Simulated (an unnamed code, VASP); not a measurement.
# MnS (rock-salt MnS, displaced supercell): VASP beside the unnamed code, part 2 of 2

One calculation is typed for both programs; each brings its own data sets and cutoff. How far apart do they land?  The cell is taken from a series of runs on this material, whose earlier steps may have relaxed or scaled it; both programs get it as it stands.

VASP 6.6.1 and the unnamed code.

So far: Starting point; the unnamed code: single point, RPBE.

## (3) VASP: single point, RPBE

Level of this step: RPBE, spin-polarised from a ferrimagnetic start; plane waves and PAW (Mn_pv, S) (VASP).

The same cell, functional, mesh and smearing now go to VASP, with its own data sets and cutoff.

Lines of VASP's logs that name or quote its potential files are left out.

The input, INCAR:

```
SYSTEM = MnS
PREC = Accurate
ENCUT = 400
EDIFF = 1E-05
NELM = 200
ISMEAR = 0
SIGMA = 0.025
LREAL = Auto
ALGO = All
GGA = RP
NBANDS = 352
ISPIN = 2
MAGMOM = -4.04 3.94 -4.05 -4.03 3.94 -4.05 -4.08 -4.12 -4.13 4.08 4.13 -3.96 -4.14 4.12 4.04 3.95 3.94 3.93 4.09 -3.95 -4.09 -4.02 4.05 3.95 -4.09 4.07 4.07 -4.07 -4.17 4.11 -3.95 -4.08 -0.03 -0.03 0 -0.03 -0.05 -0.06 0.01 -0.01 -0 0.03 -0 0 -0.01 0.03 -0.02 0.02 0.02 0.03 -0 -0.01 0.02 -0.03 0.01 -0.04 -0.04 0.03 -0 0.02 -0.04 -0 -0.03 -0.01
LASPH = .TRUE.
LMAXMIX = 4
LORBIT = 11
LWAVE = .FALSE.
LCHARG = .FALSE.
NCORE = 8
ISIF = 2
```

The input, POSCAR:

```
MnS
1.0
   10.3138200000      0.0000000000      0.0000000000
    0.0000000000     10.3138200000      0.0000000000
    0.0000000000      0.0000000000     10.4180000000
Mn S
32 32
Direct
    0.0007700000      0.9946100000      0.0053600000
    0.9992700000      0.2478700000      0.2472200000
    0.2502900000      0.9969400000      0.2523700000
    0.2507100000      0.2507900000      0.0044600000
    0.9931800000      0.0004900000      0.5012700000
    0.9960900000      0.2479100000      0.7498400000
    0.2471900000      0.9995300000      0.7530700000
    0.2526100000      0.2510200000      0.5008100000
    0.9957100000      0.4956600000      0.0033800000
    0.9992800000      0.7496700000      0.2508500000
    0.2489300000      0.5033700000      0.2484700000
    0.2489500000      0.7517900000      0.9983700000
    0.9979200000      0.5019000000      0.5035100000
    0.0036900000      0.7483100000      0.7504700000
    0.2512800000      0.5020500000      0.7488000000
    0.2510800000      0.7489200000      0.4970600000
    0.5000600000      0.9978300000      0.9993900000
    0.4972800000      0.2474200000      0.2533600000
    0.7511100000      0.0056700000      0.2532600000
    0.7525400000      0.2521800000      0.9991900000
    0.5013000000      0.9970200000      0.4994300000
    0.4983000000      0.2521000000      0.7570500000
    0.7561500000      0.9983400000      0.7519100000
    0.7524600000      0.2521600000      0.4954000000
    0.5052500000      0.4980300000      0.0014700000
    0.4981400000      0.7519900000      0.2540300000
    0.7490100000      0.4944200000      0.2539700000
    0.7421800000      0.7546000000      0.9996800000
    0.5035900000      0.4945900000      0.5002300000
    0.5009500000      0.7527800000      0.7527400000
    0.7450000000      0.5023100000      0.7476200000
    0.7437200000      0.7479600000      0.5024600000
    0.2496800000      0.0062100000      0.0005900000
    0.2477200000      0.2488400000      0.2502200000
    0.9945800000      0.9998800000      0.2501900000
    0.9982300000      0.2494700000      0.0060500000
    0.2533300000      0.0017200000      0.4971300000
    0.2497200000      0.2507500000      0.7457900000
    0.9953800000      0.9978900000      0.7514400000
    0.0021100000      0.2496400000      0.5002300000
    0.2499200000      0.5030300000      0.9992600000
    0.2460200000      0.7515200000      0.2507400000
    0.9989300000      0.5005600000      0.2513400000
    0.0010500000      0.7507200000      0.0035600000
    0.2576800000      0.4991000000      0.5049000000
    0.2491700000      0.7466600000      0.7491800000
    0.0066400000      0.5023500000      0.7457400000
    0.0013400000      0.7499100000      0.5041600000
    0.7447700000      0.0028100000      0.0005000000
    0.7422800000      0.2495100000      0.2500400000
    0.5035900000      0.9959200000      0.2523000000
    0.4978700000      0.2499500000      0.9957800000
    0.7507200000      0.9963800000      0.5018000000
    0.7516300000      0.2515300000      0.7520900000
    0.4993900000      0.9974800000      0.7554100000
    0.5035600000      0.2521700000      0.4986000000
    0.7542900000      0.4989500000      0.9963800000
    0.7470400000      0.7493700000      0.2511700000
    0.5003400000      0.4968300000      0.2512500000
    0.4940400000      0.7445400000      0.0003000000
    0.7478000000      0.5014700000      0.4948400000
    0.7486300000      0.7500700000      0.7550900000
    0.5017500000      0.5001900000      0.7529300000
    0.4996700000      0.7508700000      0.5030400000
```

The input, KPOINTS:

```
Automatic mesh
0
Gamma
1 1 1
0 0 0
```

The projector-augmented-wave data sets are Mn_pv and S (PBE family, release 64).

Started as:

```bash
mpirun -np 8 vasp_gam
```

Numbers of over 12 decimals in the logs are rounded to 6 here.

The log of the run:

```text
[banner, memory and clock lines left out]
running    8 mpi-ranks, on    1 nodes
[...]
|                                                                             |
|           W    W    AA    RRRRR   N    N  II  N    N   GGGG   !!!           |
|           W    W   A  A   R    R  NN   N  II  NN   N  G    G  !!!           |
|           W    W  A    A  R    R  N N  N  II  N N  N  G       !!!           |
|           W WW W  AAAAAA  RRRRR   N  N N  II  N  N N  G  GGG   !            |
|           WW  WW  A    A  R   R   N   NN  II  N   NN  G    G                |
|           W    W  A    A  R    R  N    N  II  N    N   GGGG   !!!           |
|                                                                             |
|     For optimal performance we recommend to set                             |
|       NCORE = 2 up to number-of-cores-per-socket                            |
|     NCORE specifies how many cores store one orbital (NPAR=cpu/NCORE).      |
|     This setting can greatly improve the performance of VASP for DFT.       |
[...]
gam= 0.836 trial= 0.291  step=  0.2079 mean=  0.2914
CGA:  32    -0.434954808714E+03   -0.42145E-04   -0.42539E-04   352   0.249E-03   0.660E-05
 gam= 0.639 g(H,U,f)=  0.147E-03 0.549E-04 0.464E-04 ort(H,U,f) = 0.750E-04-0.206E-04-0.477E-04
 gam= 0.639 trial= 0.283  step=  0.2929 mean=  0.2830
CGA:  33    -0.434954845746E+03   -0.37032E-04   -0.37033E-04   352   0.139E-03   0.642E-06
 gam= 0.560 g(H,U,f)=  0.929E-04 0.344E-04 0.118E-04 ort(H,U,f) = 0.126E-04-0.213E-05-0.978E-05
 gam= 0.560 trial= 0.284  step=  0.3326 mean=  0.2840
CGA:  34    -0.434954868817E+03   -0.23071E-04   -0.23206E-04   352   0.976E-04  -0.558E-05
 gam= 0.702 g(H,U,f)=  0.618E-04 0.209E-04 0.149E-04 ort(H,U,f) = 0.452E-05-0.300E-05-0.710E-05
 gam= 0.702 trial= 0.289  step=  0.2876 mean=  0.2889
CGA:  35    -0.434954882297E+03   -0.13480E-04   -0.13478E-04   352   0.722E-04  -0.368E-05
 gam= 0.740 g(H,U,f)=  0.381E-04 0.152E-04 0.189E-04 ort(H,U,f) = 0.272E-05 0.302E-05-0.942E-05
 gam= 0.740 trial= 0.289  step=  0.1960 mean=  0.2888
CGA:  36    -0.434954889282E+03   -0.69854E-05   -0.68114E-05   352   0.397E-04  -0.398E-05
 gam= 0.549 g(H,U,f)=  0.246E-04 0.790E-05 0.723E-05 ort(H,U,f) = 0.558E-05-0.171E-05-0.785E-05
 gam= 0.549 trial= 0.279  step=  0.3206 mean=  0.2795
 final diagonalization occupied
   1 F= -.43495489E+03 E0= -.43494945E+03  d E =-.108875E-01  mag=    -9.6283
```

OUTCAR, selected parts (step 3):

```text
  FREE ENERGIE OF THE ION-ELECTRON SYSTEM (eV)
  ---------------------------------------------------
  free  energy   TOTEN  =      -434.9548892822 eV

  energy  without entropy=     -434.9440017835  energy(sigma->0) =     -434.94944553

 magnetization (x)
# of ion       s       p       d       tot
------------------------------------------
    1       -0.032  -0.026  -4.074  -4.132
    2        0.039   0.024   3.961   4.024
    3       -0.025  -0.025  -4.076  -4.125
    4       -0.055  -0.026  -4.038  -4.119
    5        0.010   0.025   3.994   4.030
    6       -0.030  -0.026  -4.075  -4.132
    7       -0.025  -0.025  -4.085  -4.135
    8       -0.032  -0.027  -4.133  -4.192
    9       -0.055  -0.026  -4.158  -4.238
   10        0.053   0.025   4.080   4.157
   11        0.043   0.025   4.130   4.197
   12       -0.044  -0.025  -3.972  -4.041
   13       -0.041  -0.025  -4.161  -4.226
[...]
--------------------------------------------------
tot         -0.203  -0.164  -8.601  -8.967
```

The run ends at a pressure of -0.80 GPa, with forces up to 0.56 eV/Å.

## (4) Side by side

Known differences besides the PAW data sets themselves: VASP starts from the moments at which the unnamed code ended; the data sets hold 672 valence electrons in the unnamed code (default PAW (the set named soft_2) files) and 608 in VASP; the cutoff is 420 eV in the unnamed code and 400 eV in VASP (PREC = Accurate, projectors in real space); the unnamed code makes its cores anew for this functional, VASP keeps those of its PBE data sets; site moments are counted in spheres of each program's own size. Total energies have different zeros and are not compared.

Both answers:

```csv
quantity,unnamed code,VASP,difference
pressure (GPa),-0.20,-0.80,+0.61
total moment (μB),-9.63,-9.63,0.00
moment on Mn29 (μB),-4.17,-4.28,+0.10
moment on Mn9 (μB),-4.13,-4.24,+0.11
moment on Mn13 (μB),-4.14,-4.23,+0.09
moment on Mn14 (μB),4.12,4.21,-0.08
moment on Mn11 (μB),4.13,4.20,-0.07
moment on Mn30 (μB),4.11,4.20,-0.08
moment on Mn8 (μB),-4.12,-4.19,+0.07
moment on Mn19 (μB),4.09,4.18,-0.09
```

Forces on 10 of the 64 atoms, picked by the larger force of the two programs (eV/Å; atoms numbered as in POSCAR):

```csv
atom,"unnamed code x, y, z","VASP x, y, z"
Mn5,"0.447, 0.059, 0.042","0.449, 0.057, 0.043"
Mn24,"-0.096, -0.001, 0.442","-0.094, -0.002, 0.444"
Mn27,"0.034, 0.345, -0.250","0.034, 0.350, -0.259"
S36,"0.058, -0.202, -0.418","0.058, -0.205, -0.421"
S39,"0.420, 0.128, -0.052","0.422, 0.127, -0.048"
S45,"-0.201, 0.221, -0.290","-0.204, 0.222, -0.294"
S47,"-0.482, -0.214, 0.171","-0.485, -0.215, 0.178"
S51,"-0.293, 0.239, -0.237","-0.294, 0.240, -0.240"
S56,"0.063, -0.331, 0.255","0.063, -0.334, 0.257"
S61,"0.114, -0.126, 0.454","0.116, -0.125, 0.456"
```

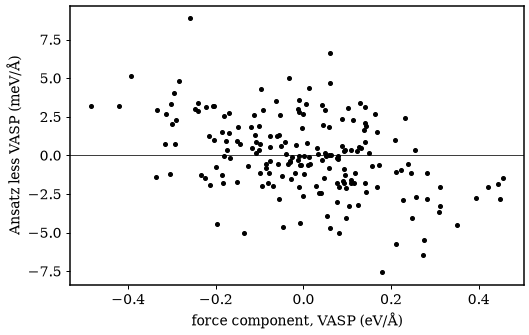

Difference of the force components against their size.

The forces differ by 2.5 meV/Å r.m.s., which is 1.4 % of the r.m.s. force of 0.18 eV/Å (both taken over all components).

## (5) Results

| Quantity | Value |
| --- | --- |
| r.m.s. force difference (single point, RPBE) | 2.5 meV/Å |
| difference in pressure (single point, RPBE) | 0.61 GPa |

The difference in pressure is 0.61 GPa (single point, RPBE), within the 1 GPa picked in this series as the mark of a large difference. Differences of this kind measure data sets and numerical settings, not the functional's error against experiment.

[Lines on the potential files, build, host, timing and source positions are cut from VASP's logs without a mark.]

[Logs are printed without paths, hosts, clocks, repeated set-up lines and the standing remarks that a program may print on its own settings, such as how far it seeks lower states.]

[Hosts, paths, dates, database ids (printed as entryN), source tags and the programs' standing remarks are cut or masked in the printed files.]
